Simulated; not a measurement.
# V_Zn in ZnO (P6_3mc): charge-transition levels and formation energies

Aim: at which Fermi levels does V_Zn in ZnO (P6_3mc) change its charge? The model is a cell of 72 host atoms with 1 Zn taken out.

Program: an electronic-structure code. Level of theory: place-levels on r2SCAN runs: charge-transition levels and formation energies with image-charge correction and potential alignment at the atomic sites; PAW set soft_1. Results are calculated unless marked as measured.

The experiments to compare with:

“Band structure of ZnO from resonant x-ray emission spectroscopy” (2008, arxiv:0805.4641) quotes from earlier work for ZnO, wurtzite (bulk crystal): band gap (fundamental direct gap at Gamma, experimental literature value) 3.4 eV [Rounded literature value quoted in passing for comparison with theory; sample, method and …].

**1. The structure**

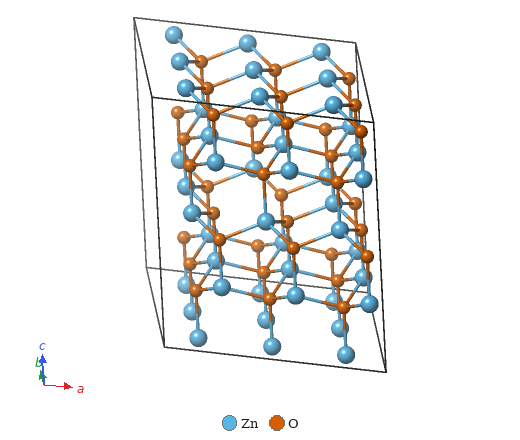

Start, viewed slightly off an axis; zinc blue, oxygen orange. Some periodic images of atoms are drawn too.

The cell holds 71 atoms: 35 Zn and 36 O. Its edges and angles: a = 9.705 Å, b = 9.705 Å, c = 10.424 Å, α = 90.0°, β = 90.0°, γ = 120.0°. It derives from ZnO (space group P6_3mc). Nearest the centre at fractional (0.444, 0.556, 0.500): O11 at 1.97 Å, O42 at 1.97 Å, O35 at 1.97 Å, O39 at 1.98 Å, Zn13 at 3.21 Å, Zn44 at 3.21 Å, Zn37 at 3.21 Å, Zn9 at 3.21 Å.

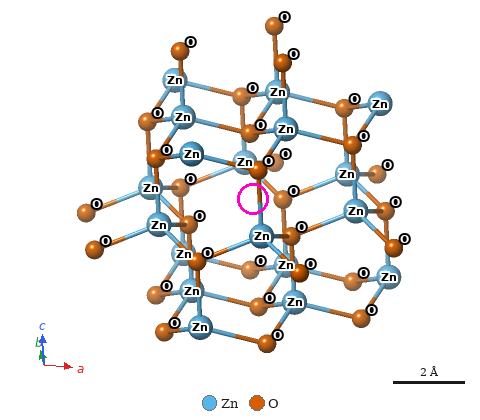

The atoms within 5 Å of the centre. A ring marks the centre wherever it is empty.

Structure file:

```xyz
71
Lattice="9.7047 0.0000 0.0000 -4.8523 8.4045 0.0000 0.0000 0.0000 10.4244" Properties=species:S:1:pos:R:3 pbc="T T T"
Zn    1.6174    0.9338    2.6083
Zn    0.0000    1.8677    0.0022
O     1.6174    0.9338    4.5862
O     0.0000    1.8677    1.9801
Zn    1.6174    0.9338    7.8205
Zn    0.0000    1.8677    5.2144
O     1.6174    0.9338    9.7984
O     0.0000    1.8677    7.1923
Zn    0.0000    3.7353    2.6083
Zn   -1.6174    4.6692    0.0022
O     0.0000    3.7353    4.5862
O    -1.6174    4.6692    1.9801
Zn    0.0000    3.7353    7.8205
Zn   -1.6174    4.6692    5.2144
O     0.0000    3.7353    9.7984
O    -1.6174    4.6692    7.1923
Zn   -1.6174    6.5368    2.6083
Zn   -3.2349    7.4707    0.0022
O    -1.6174    6.5368    4.5862
O    -3.2349    7.4707    1.9801
Zn   -1.6174    6.5368    7.8205
Zn   -3.2349    7.4707    5.2144
O    -1.6174    6.5368    9.7984
O    -3.2349    7.4707    7.1923
Zn    4.8523    0.9338    2.6083
Zn    3.2349    1.8677    0.0022
O     4.8523    0.9338    4.5862
O     3.2349    1.8677    1.9801
Zn    4.8523    0.9338    7.8205
Zn    3.2349    1.8677    5.2144
O     4.8523    0.9338    9.7984
O     3.2349    1.8677    7.1923
Zn    3.2349    3.7353    2.6083
Zn    1.6174    4.6692    0.0022
O     3.2349    3.7353    4.5862
O     1.6174    4.6692    1.9801
Zn    3.2349    3.7353    7.8205
O     3.2349    3.7353    9.7984
O     1.6174    4.6692    7.1923
Zn    1.6174    6.5368    2.6083
Zn    0.0000    7.4707    0.0022
O     1.6174    6.5368    4.5862
O     0.0000    7.4707    1.9801
Zn    1.6174    6.5368    7.8205
Zn    0.0000    7.4707    5.2144
O     1.6174    6.5368    9.7984
O     0.0000    7.4707    7.1923
Zn    8.0872    0.9338    2.6083
Zn    6.4698    1.8677    0.0022
O     8.0872    0.9338    4.5862
O     6.4698    1.8677    1.9801
Zn    8.0872    0.9338    7.8205
Zn    6.4698    1.8677    5.2144
O     8.0872    0.9338    9.7984
O     6.4698    1.8677    7.1923
Zn    6.4698    3.7353    2.6083
Zn    4.8523    4.6692    0.0022
O     6.4698    3.7353    4.5862
O     4.8523    4.6692    1.9801
Zn    6.4698    3.7353    7.8205
Zn    4.8523    4.6692    5.2144
O     6.4698    3.7353    9.7984
O     4.8523    4.6692    7.1923
Zn    4.8523    6.5368    2.6083
Zn    3.2349    7.4707    0.0022
O     4.8523    6.5368    4.5862
O     3.2349    7.4707    1.9801
Zn    4.8523    6.5368    7.8205
Zn    3.2349    7.4707    5.2144
O     4.8523    6.5368    9.7984
O     3.2349    7.4707    7.1923
```

Known beforehand: the electronic dielectric constant, (5.30, 5.30, 5.34), and the static one, (10.07, 10.07, 10.93), from a response run on this crystal (DFPT, PBEsol) at that run's own cell.

The cell's shortest repeat is 9.7 Å.

**2. What was run first**

Levels follow from differences of total energies between charge states, each relaxed by itself.

Each atom starts 0.05 Å or so off its site in a random direction: a symmetric start keeps its symmetry, and would miss off-centre moves and Jahn–Teller distortions. Forces are taken at one point at (¼, ¼, ¼). The cell holds 2 electrons more than the neutral one, with a uniform background that keeps it neutral on the whole.

The sampling was tested on the host first: at the k-points planned (1x1x1 shifted 0.25 0.25 0.25) its energy lies -0.008 eV an atom from the dense-mesh value, under the bound of 0.02 eV set for this test; that bounds the host's error, not the defect's.

One of the inputs; charge, spin and start change from state to state.

Contents of qm2.relax/input.yaml:

```yaml
crystal:
  lattice:
    - [3.23489549, 0.0, 0.0]
    - [-1.61744775, 2.80150168, 0.0]
    - [0.0, 0.0, 5.2122085]
  atoms:
    - { symbol: Zn, position: [0.66666667, 0.33333333, 0.50041752] }
    - { symbol: Zn, position: [0.33333333, 0.66666667, 0.00041752] }
    - { symbol: O, position: [0.66666667, 0.33333333, 0.87989248] }
    - { symbol: O, position: [0.33333333, 0.66666667, 0.37989248] }
  supercell: [3, 3, 2]
  defects: [{ vacancy: 37 }]
total_charge: -2
basis:
  ecutwfc: 500
  xc_grid: 2
hamiltonian:
  xc: r2scan
  pseudopotentials: { kind: paw, paw: { folder: soft_1 } }
kpoints:
  mp_grid: { grid: [1, 1, 1], shift: [0.25, 0.25, 0.25] }
scf:
  occupations: { method: fixed }
  max_iter: 60
output:
  forces: true
  charged_corrections: { epsilon: [5.3, 5.3, 5.34], static_epsilon: [10.07, 10.07, 10.93] }
relax:
  f_tol: 0.02
  max_steps: 80
  random_displacement: { amplitude: 0.05, seed: 972 }
checkpoint:
  write: "../qm2.relax.run"
  compress: false
  write_wavefunctions: true
  write_every: 100000
```

On the command line:

```console
> dft run input.yaml --threads 4 --pin off --max-ram 15073MiB --backend cpu --events-out ev --progress --plain --runs-dir out
```

The relaxed structure is kept and the sampling changed to a 2×2×2 shifted mesh.

The run of this state that the levels use, under r2SCAN:

Contents of qm2.point/input.yaml:

```yaml
crystal:
  checkpoint: "../qm2.relax.run"
  host: checkpoint
total_charge: -2
basis:
  ecutwfc: 500
  xc_grid: 2
hamiltonian:
  xc: r2scan
  pseudopotentials: { kind: paw, paw: { folder: soft_1 } }
kpoints:
  mp_grid: { grid: [2, 2, 2], shift: [0.5, 0.5, 0.5] }
scf:
  occupations: { method: fermi_dirac, width: 0.01 }
  max_iter: 60
output:
  forces: true
  eigenvalues: true
  charged_corrections:
    epsilon: [5.3, 5.3, 5.34]
    static_epsilon: [10.07, 10.07, 10.93]
    defect_position: [0.444444, 0.555556, 0.500209]
  eigenstates: { localisation: true }
  populations: true
checkpoint:
  read: "../qm2.relax.run"
  write: "../qm2.point.run"
  compress: false
  write_wavefunctions: false
  write_every: 100000
```

Relaxations under r2SCAN at one point at (¼, ¼, ¼); times on 4 threads of Arm Neoverse V2, shared host:

| charge | moment (μB) | occupations | outcome | steps | largest displacement against the far atoms (Å) | time |
| --- | --- | --- | --- | --- | --- | --- |
| −2 | 0 | fixed | converged | 6 | 0.28 | 3 min |
| −1 | 1 | fixed | converged | 7 | 0.22 | 9.4 min |
| 0 | 0 | fixed | not converged | - | - | 99 s |
| 0 | 0 | fermi-dirac | converged | 6 | 0.21 | 4 min |
| 0 | 2 | fixed | converged | 5 | 0.20 | 6.5 min |
| +1 | 1 | fixed | converged | 7 | 0.20 | 11 min |
| +1 | 3 | fixed | converged | 6 | 0.20 | 9.1 min |

Single points under r2SCAN at a 2×2×2 shifted mesh; times on 4 threads of Arm Neoverse V2, shared host:

| charge | moment (μB) | occupations | outcome | time |
| --- | --- | --- | --- | --- |
| −2 | 0 | fermi-dirac | converged | 2.4 min |
| −1 | 1 | fermi-dirac | converged | 7.7 min |
| 0 | 0 | fermi-dirac | converged | 4.2 min |
| 0 | 2 | fermi-dirac | converged | 8.7 min |
| +1 | 1 | fermi-dirac | converged | 13 min |
| +1 | 3 | fermi-dirac | converged | 10 min |

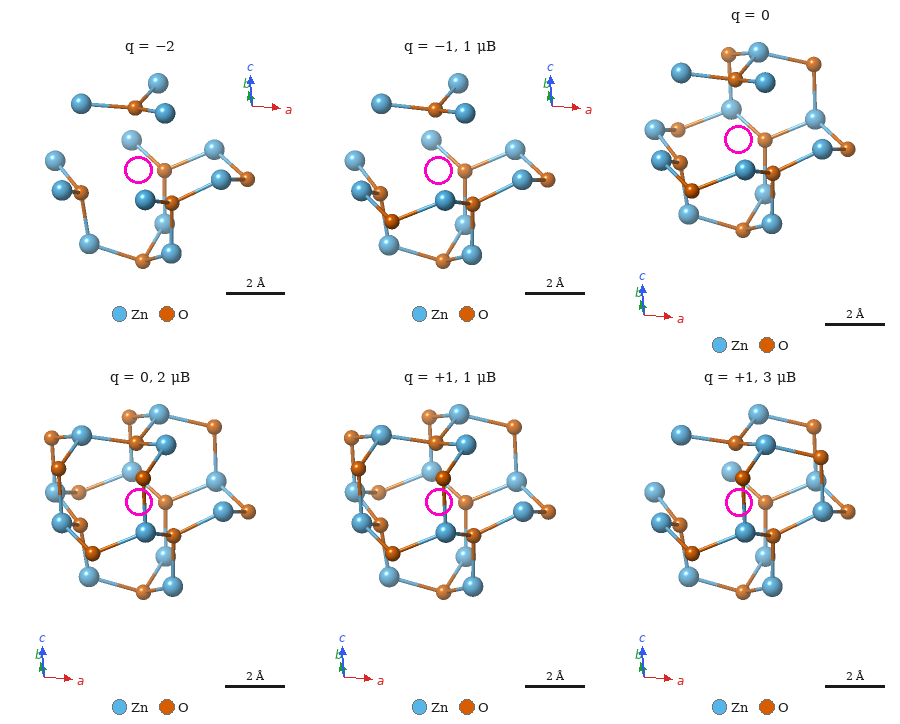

The structures near the centre after relaxation with r2SCAN, by charge. A ring marks the centre wherever it is empty.

Distances (Å) from the ideal centre to the nearest atoms after relaxation with r2SCAN:

| charge | moment (μB) | 1. | 2. | 3. | 4. | 5. | 6. |
| --- | --- | --- | --- | --- | --- | --- | --- |
| −2 | 0 | O 2.12 | O 2.12 | O 2.13 | O 2.27 | Zn 3.14 | Zn 3.15 |
| −1 | 1 | O 2.15 | O 2.16 | O 2.16 | O 2.21 | Zn 3.16 | Zn 3.16 |
| 0 | 0 | O 2.15 | O 2.16 | O 2.16 | O 2.19 | Zn 3.16 | Zn 3.16 |
| 0 | 2 | O 2.14 | O 2.15 | O 2.17 | O 2.18 | Zn 3.16 | Zn 3.16 |
| +1 | 1 | O 2.15 | O 2.16 | O 2.16 | O 2.17 | Zn 3.17 | Zn 3.18 |
| +1 | 3 | O 2.15 | O 2.16 | O 2.16 | O 2.17 | Zn 3.17 | Zn 3.18 |

(Part 1 of 2 ends here.)

[Logs are printed without paths, hosts, clocks, repeated set-up lines and the standing remarks that a program may print on its own settings, such as how far it seeks lower states.]

[Hosts, paths, dates, database ids (printed as entryN), source tags and the programs' standing remarks are cut or masked in the printed files.]

[Where a table of states has a column of steps, it counts the stored structures, which are thinned; the runs took as many ionic steps or more.]

[A defect's name tells the site on which it was built; relaxed atoms can leave that site.]

[For some hosts the program warned that the k-mesh of the response run may be too coarse for force constants and the static dielectric constant; such warnings are not shown here.]
